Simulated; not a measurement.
# Bands by layer and vacuum level of the (100) face of fcc Cu (5-atom slab), part 2 of 3

Wanted: the bands by layer, the work function or ionisation potential, and valence spectra of the (100) face of fcc Cu (5-atom slab).

What experiments report for this system:
- Work function, clean Cu(100) surface: 4.65 eV (UPS (He I) secondary electron cut-off, normal emission; single crystal cleaned by Ar+ bombardment and annealing in UHV). “Self-assembly of the chiral donor-acceptor molecule DCzDCN on Cu(100)”, 2023, arxiv:2310.19534.
- Work function, bare Cu(100) surface: 4.73 eV (clean single crystal surface, literature value; cited literature value, quoted in passing; measurement method and temperature not given). Quoted in “Contrasting Mechanisms for Photodissociation of Methyl Halides Adsorbed on Thin Films of C6H6 and C6F6”, 2021, arxiv:2101.10381.

DFT, PBEsol, plane-wave PAW, scalar-relativistic; PAW set soft_1.

So far, work function, upper face (eV): step 2 (relaxation) 4.61.

### 3. Bands by layer

The main run: bands along the zone's path, each state's share in the top and middle regions, the DOS and the planar potential.

Contents of input.yaml:

```yaml
crystal:
  lattice:
    - [2.556191014, 0.0, 0.0]
    - [0.0, 2.556191014, 0.0]
    - [0.0, 0.0, 21.23]
  atoms:
    - { symbol: Cu, position: [0.0, 0.0, 0.662037276] }
    - { symbol: Cu, position: [0.5, 0.5, 0.5826323685] }
    - { symbol: Cu, position: [0.0, 0.0, 0.5] }
    - { symbol: Cu, position: [0.5, 0.5, 0.4173676315] }
    - { symbol: Cu, position: [0.0, 0.0, 0.337962724] }
kpoints:
  mp_grid: { grid: [14, 14, 1] }
scf:
  occupations: { method: fermi_dirac, width: 0.05 }
  n_extra_bands: 8
hamiltonian:
  xc: pbesol
  pseudopotentials: { kind: paw, paw: { folder: soft_1 }, xc_functional: pbe }
output:
  forces: true
  write_potential: true
  volumetric_format: []
  dos:
    projected: true
    de: 0.05
    e_range: [-30, 12]
    method: { smearing: { sigma: 0.15, scheme: gaussian } }
  eigenstates:
    kpoints:
      - [0.5, 0.5, 0.0]
      - [0.475, 0.475, 0.0]
      - [0.45, 0.45, 0.0]
      - [0.425, 0.425, 0.0]
      - [0.4, 0.4, 0.0]
      - [0.375, 0.375, 0.0]
      # [... 40 more points ...]
      - [0.5, 0.42857143, 0.0]
      - [0.5, 0.46428571, 0.0]
    e_range: [-8.0, 4.0]
    unfold:
      supercell_matrix: [[1, 0, 0], [0, 1, 0], [0, 0, 1]]
      layers:
        axis: 3
        edges: [0.14955, 0.438026, 0.438126, 0.561874, 0.561974, 0.85045]
```

Started as:

```bash
$ dft run input.yaml --threads 4 --pin off --max-ram 11264MiB --backend cpu --events-out ev --progress --plain --runs-dir out
```

Numbers of over 12 decimals in the logs are rounded to 6 here.

Log:

```text
[...]
Crystal: 5 atoms, lattice volume = 138.719 Å³
Basis set: ecut = 420 eV, 2747 PW (Γ), exchange–correlation on 36×36×288 points (8 copies of the dense FFT grid, shifted against one another)
Bands: 56, of which v1, the nominal top of the filled ones, is band 48 counted from 1 (47 counted from 0)
Symmetry: 16 space group operations
[...]
k-points: 36 of 196
[...]
SCF iter   1: F=—  HF=-32947.304778 eV  |F-HF|=—  |Δ(HF+E_count)|=         —  Δρ=1.78e-1  dr2=2.62e1  ethr=3.10e-3  ⟨swp⟩=8.6  Hψ=8667  notcnv=0  defer=7
[...]
SCF iter  12: F=-32942.406921 eV  HF=-32942.406921 eV  |F-HF|=5.81e-9  |Δ(HF+E_count)|=   5.05e-8  Δρ=4.33e-6  dr2=1.54e-8  ethr=1.05e-10  ⟨swp⟩=11.7  Hψ=13765  notcnv=0
SCF 1 converged in 12 iterations: F = -32942.406921 eV  dr2 = 1.54e-8
[...]
NSCF: frozen V_eff on 48 k-points
[...]
SCF converged after 12 iterations
Free energy (F): -32942.406921 eV
[...]
Internal energy: -32942.394907 eV  (E = F + TS)
E sigma→0 (E₀):  -32942.400914 eV
Entropy (-TS):   -0.012014 eV (-2.403 meV/atom)
Fermi energy:    4.332650 eV
[...]
--- Forces (eV/Å), atoms counted from 1 ---
  atom   1  Cu     0.00000000     0.00000000    -0.02719019
  atom   2  Cu     0.00000000     0.00000000    -0.01514747
  atom   3  Cu     0.00000000     0.00000000     0.00000000
  atom   4  Cu     0.00000000     0.00000000     0.01514747
  atom   5  Cu     0.00000000     0.00000000     0.02719019
  max |Σ_I F_I| component: 3.47e-18 eV/Å
--- Band table (eV; the first three rows and the last of 36) ---
  k-point 0: bands = [... 44 lower, 2.6714, 2.8254, 2.8441, 2.8691, 2.8691, 4.4217, 5.8342, 8.6365, ... 4 higher]
  k-point 1: bands = [... 44 lower, 2.7319, 2.7726, 2.8129, 2.8588, 2.8937, 4.6401, 6.0859, 8.7529, ... 4 higher]
  k-point 2: bands = [... 44 lower, 2.7116, 2.7327, 2.8066, 2.8950, 3.2652, 5.1718, 6.7289, 9.1008, ... 4 higher]
  k-point 35: bands = [... 44 lower, 3.1791, 6.2468, 6.2468, 8.0372, 8.0372, 10.4683, 10.4683, 11.5182, ... 4 higher]
```

Elapsed: 11 s, on 4 threads of Arm Neoverse V2, shared host; peak memory 0.64 GiB.

Numbers from this step:

* free energy: -32942.4069 eV
* energy at zero smearing: -32942.4009 eV
* smearing term TS: 0.01201 eV
* Fermi energy: 4.333 eV
* zero of energy: Fermi level
* share of occupied states in no projected shell: 0.0142 of the occupied states in the window
* DOS at the Fermi level: 1.487 states/eV/cell
* work function, upper face: 4.534 eV
* work function, lower face: 4.534 eV

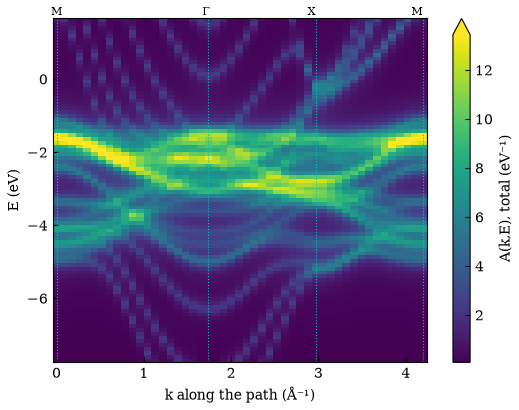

A(k,E), total over k along the path and E. Zero: Fermi level.

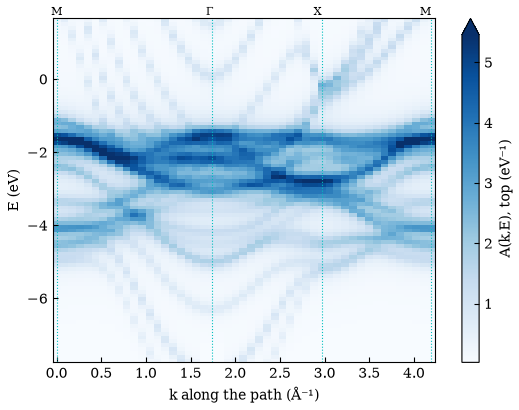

A(k,E), top over k along the path and E. Zero: Fermi level.

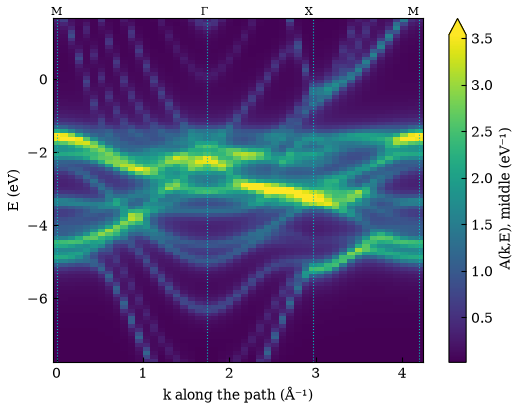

A(k,E), middle over k along the path and E. Zero: Fermi level.

Peaks of A(k,E) at the labelled points: for each region the eleven nearest the zero at most, each over 6 % of that point's highest, and the highest may be left out; weight and spread sum the levels within three half widths or 0.3 eV, so near peaks share levels. Peaks of the spectral function, the first 40 of 75 rows:

```
point  weight on  E (eV)  A (1/eV)  weight near the peak  rms spread of levels (eV)
    M      total   -4.88     4.817                     5                      0.209
    M      total    -4.5     7.314                     7                      0.279
    M      total    -4.1     8.193                     6                      0.221
    M      total   -3.36     5.098                     2                          0
    M      total    -2.4     5.755                     4                      0.191
    M      total   -1.62      15.9                     9                       0.13
    M      total   -1.18     6.215                     6                      0.196
    M        top   -4.96     1.385                 0.996                       0.19
    M        top   -4.52     2.431                 2.511                       0.25
    M        top    -4.1     3.567                 2.312                      0.198
    M        top   -3.36     1.713                 0.645                          0
    M        top    -2.4     2.392                 1.494                      0.196
    M        top   -1.64     6.177                 3.634                      0.152
    M        top   -1.16     2.814                 2.382                       0.21
    M     middle   -4.86     2.169                 1.951                      0.205
    M     middle    -4.5     2.475                 1.975                       0.25
    M     middle    -4.1     1.056                 1.373                      0.234
    M     middle   -3.36     1.673                 0.709                          0
    M     middle   -2.06     2.112                 1.724                      0.259
    M     middle   -1.58     3.681                 2.074                      0.118
    Γ      total    -6.3     2.275                     1                          0
    Γ      total      -5     4.542                     2                       0.03
    Γ      total   -4.52     3.157                     3                      0.323
    Γ      total   -4.18     3.107                     2                      0.171
    Γ      total    -3.6     3.385                     1                          0
    Γ      total   -3.06     9.261                     6                      0.161
    Γ      total   -2.74     7.708                     7                      0.222
    Γ      total   -2.18     13.36                     9                      0.195
    Γ      total   -1.52     11.76                     8                      0.148
    Γ      total    0.08      2.38                     1                          0
    Γ      total     1.5     2.231                     1                          0
    Γ        top    -6.3     0.726                 0.315                          0
    Γ        top      -5     1.789                 0.796                       0.03
    Γ        top   -4.52     1.079                 1.135                      0.332
    Γ        top   -4.18     1.363                 0.792                      0.166
    Γ        top    -3.6      1.06                 0.268                          0
    Γ        top   -3.06     3.334                  2.37                      0.169
    Γ        top   -2.74     3.135                 2.583                      0.204
    Γ        top   -2.16     4.883                 3.033                      0.175
    Γ        top   -1.52      5.12                 3.315                      0.137
```

The DOS has structure finer than the step of the table below, so its rows give means over 1 eV, whole bins alone (the curve runs from -11.1 to 7.28 eV). Peaks (eV: height): total -1.7: 23.1; Cu 3d -1.7: 22.6; Cu 4s -5.5: 1.03, -5.1: 1.17, -0.4: 0.937, 0.2: 0.997; Cu 4p* 4.1: 1.31, 5.4: 2.56, 6.4: 2.68, 6.9: 1.94.

* holds the states left over by the projection beside any projected weight of its own. The DOS by E, zero at the Fermi level; means over each step; values in states/eV/cell:

```
E (eV)   total    Cu 3d   Cu 4s   Cu 4p*
   -10  9.4e-4        0  9.4e-4   4.4e-6
    -9   0.215  0.00110   0.213  0.00162
    -8   0.453   0.0134   0.432  0.00710
    -7   0.646   0.0607   0.572   0.0136
    -6    1.19    0.322   0.837   0.0315
    -5    3.92     2.91   0.948   0.0655
    -4    9.73     9.16   0.408    0.155
    -3    14.7     14.1   0.332    0.207
    -2    19.4     18.9   0.392    0.101
    -1    3.95     3.18   0.647    0.128
     0    1.59    0.501   0.779    0.305
     1    1.56    0.257   0.717    0.582
     2    1.37    0.122   0.466    0.778
     3    1.32   0.0804   0.442    0.796
     4    1.80   0.0794   0.705     1.02
     5    1.79   0.0410   0.413     1.34
     6    2.30   0.0388   0.285     1.98
```

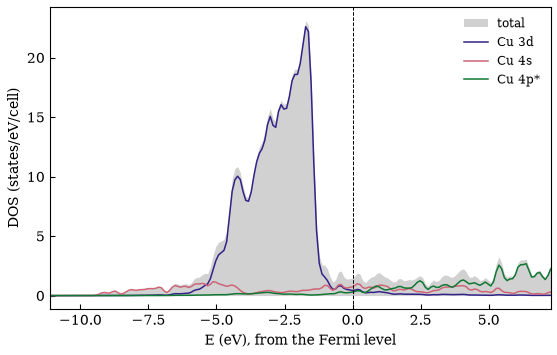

DOS against E.

Sums over each group's atoms; a table of it gives point samples, which can step over narrow peaks. The DOS of the group by E, zero at the Fermi level; 7 of 8 lines; values in states/eV:

```
E (eV)  other layers: Cu 3d  layer 1: Cu 3d  layer 2: Cu 3d  layer 3: Cu 3d  other layers: Cu 4s  layer 1: Cu 4s  layer 2: Cu 4s
   -10                    0               0               0               0                    0               0               0
    -9               4.6e-4          2.6e-4          2.1e-4          9.1e-5               0.0817          0.0151          0.0667
    -8              0.00531         0.00197         0.00333         0.00196                0.189          0.0537           0.135
    -7               0.0170         0.00712         0.00987          0.0151                0.234          0.0736           0.161
    -6               0.0821          0.0329          0.0493          0.0937                0.292           0.140           0.152
    -5                 1.06           0.236           0.825           0.782                0.412           0.200           0.212
    -4                 3.62            1.13            2.49            1.53                0.126          0.0879          0.0381
    -3                 5.46            2.26            3.20            3.60                0.141          0.0821          0.0592
    -2                 7.92            4.87            3.05            3.38                0.162           0.118          0.0442
    -1                0.605           0.335           0.270           0.232                0.315           0.186           0.129
     0                0.185          0.0827           0.102           0.101                0.332           0.158           0.174
     1                0.121          0.0503          0.0704          0.0623                0.315           0.166           0.148
     2               0.0471          0.0195          0.0276          0.0254                0.215           0.119          0.0962
     3               0.0288          0.0118          0.0170          0.0160                0.163           0.107          0.0555
     4               0.0393          0.0231          0.0162          0.0161                0.355           0.225           0.131
     5               0.0122         0.00609         0.00607         0.00693                0.128          0.0599          0.0681
     6               0.0120         0.00299         0.00899          0.0131               0.0780          0.0206          0.0574
     7              0.00663         0.00269         0.00395         0.00509               0.0514          0.0119          0.0394
```

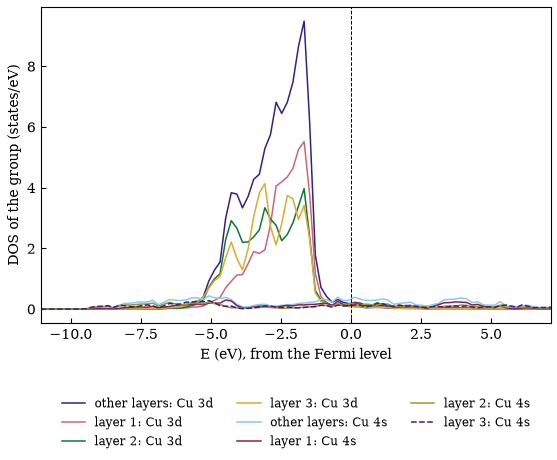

DOS of the group, plotted against E.

This run's widths, added to any smearing of the DOS itself: Gaussian 0.2 eV, Lorentzian 0.2 eV plus 0.03 an eV of depth. Table of intensity by binding energy, zero at the Fermi level; values in % of the maximum within 13 eV:

```
binding energy (eV)  21.2 eV  100 eV  1486.7 eV  2984.3 eV  5950 eV
                  0     3.62    3.53       4.23       5.76     10.8
                  2     96.6    96.5       96.5       96.4     96.0
                  4     46.7    45.5       47.4       48.4     51.2
                  6     3.60    3.45       4.94       8.20     19.0
                  8    0.714   0.677       1.46       3.30     9.39
                 10    0.272   0.266      0.333      0.478    0.959
```

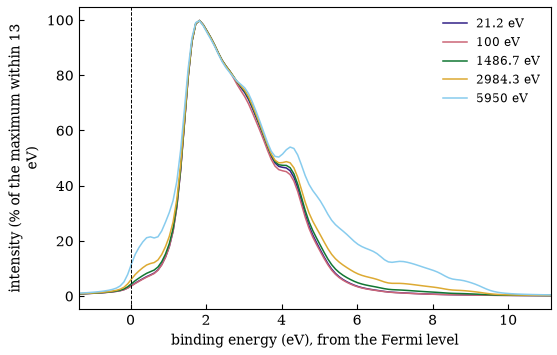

Intensity, plotted against binding energy.

Maxima picked by a test of local sharpness, so broad peaks and shoulders can be missing; peaks within 0.45 eV of a curve's cut are left out. Valence peaks, by row:

```
photon energy (eV)  binding energy (eV)  height (% of the maximum within 13 eV)  main shell  its share (%)
              21.2                  1.8                                     100       Cu 3d          99.88
               100                  1.8                                     100       Cu 3d          99.94
              1487                  1.8                                     100       Cu 3d          99.12
              2984                 4.15                                   48.74       Cu 3d          93.08
              2984                  1.8                                     100       Cu 3d           97.2
              5950                 4.25                                   54.08       Cu 3d          76.32
              5950                  1.8                                     100       Cu 3d          90.88
              5950                  0.5                                   21.55       Cu 4s          67.32
```

The planar mean, electrostatic potential oscillates, so the rows of the table below give means over windows of 1.77 Å about each position, cut where the curve ends. Its maxima inside the range that stand out by 2 % of the span (Å: eV): 8.0: -3.61, 9.7: -2.56, 11.5: -2.56, 13.3: -3.61. Its minima: 7.2: -16.6, 8.8: -17.0, 10.6: -16.9, 12.4: -17.0, 14.0: -16.6.

From the Fermi level. Planar mean, electrostatic potential against z; means over each step:

```
z (Å)  planar mean, electrostatic potential (eV)
 0.89                                       4.53
 2.66                                       4.53
 4.43                                       4.47
 6.20                                      -1.93
 7.97                                      -10.8
 9.74                                      -10.1
11.51                                      -10.1
13.28                                      -10.8
15.05                                      -1.82
16.82                                       4.47
18.59                                       4.53
20.36                                       4.53
```

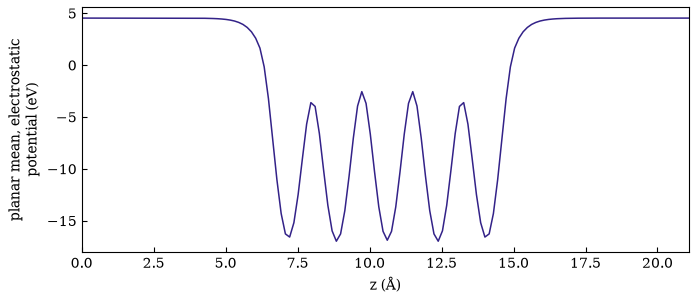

Planar mean, electrostatic potential, plotted against z.

Shapes are the site's partial DOS without matrix elements, which overweights lines from ligand s bands. Intensity, Cu L-alpha against emission energy less the core level's binding energy, zero at the Fermi level; read off at these points:

```
emission energy less the core level's binding energy (eV)  intensity, Cu L-alpha (% of the unpolarised maximum)
                                                      -11                                                 0.539
                                                      -10                                                 0.716
                                                       -9                                                  1.01
                                                       -8                                                  1.58
                                                       -7                                                  2.87
                                                       -6                                                  6.79
                                                       -5                                                  23.5
                                                       -4                                                  54.8
                                                       -3                                                  82.8
                                                       -2                                                  99.9
                                                       -1                                                  30.5
                                                        0                                                  7.64
                                                        1                                                  2.93
```

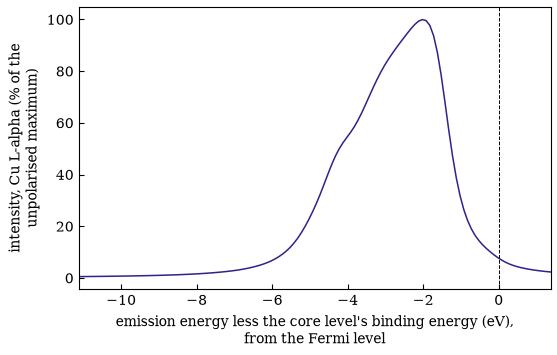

Intensity, Cu L-alpha against emission energy less the core level's binding energy.

Sums over each group's atoms; left-over states aren't shared out by site. Site centres, by row:

```
       group  element  shell  occupied states  centre of occupied part (eV)  centre up to the window's top (eV)
     layer 1       Cu     4s            1.043                        -3.792                             -0.9576
     layer 1       Cu     3d            9.824                        -2.492                              -2.425
     layer 2       Cu     4s            1.022                        -5.035                              -1.841
     layer 2       Cu     3d            9.787                        -3.003                              -2.915
     layer 3       Cu     4s            1.021                         -4.98                              -1.667
     layer 3       Cu     3d            9.786                        -2.952                              -2.861
other layers       Cu     4s            2.065                        -4.407                              -1.384
other layers       Cu     3d            19.61                        -2.747                               -2.67
```

Window up to 7.3 eV. Shell moments, by row:

```
element  shell  occupied states an atom  centre of occupied part (eV)  rms width of occupied part (eV)  centre up to the window's top (eV)  rms width up to the window's top (eV)
     Cu     4s                     1.03                        -4.521                             2.54                              -1.439                                  4.366
     Cu    4p*                   0.1688                        -2.698                            1.809                               3.936                                  2.894
     Cu     3d                    9.801                        -2.788                            1.066                              -2.708                                  1.243
```

[end of part 2 of 3]

[Logs are printed without paths, hosts, clocks, repeated set-up lines and the standing remarks that a program may print on its own settings, such as how far it seeks lower states.]

[Hosts, paths, dates, database ids (printed as entryN), source tags and the programs' standing remarks are cut or masked in the printed files.]

[Maps of the electrostatic potential energy from the program leave out the sawtooth potential of an applied field or a dipole correction, so their vacuum need not be flat; work functions include it.]
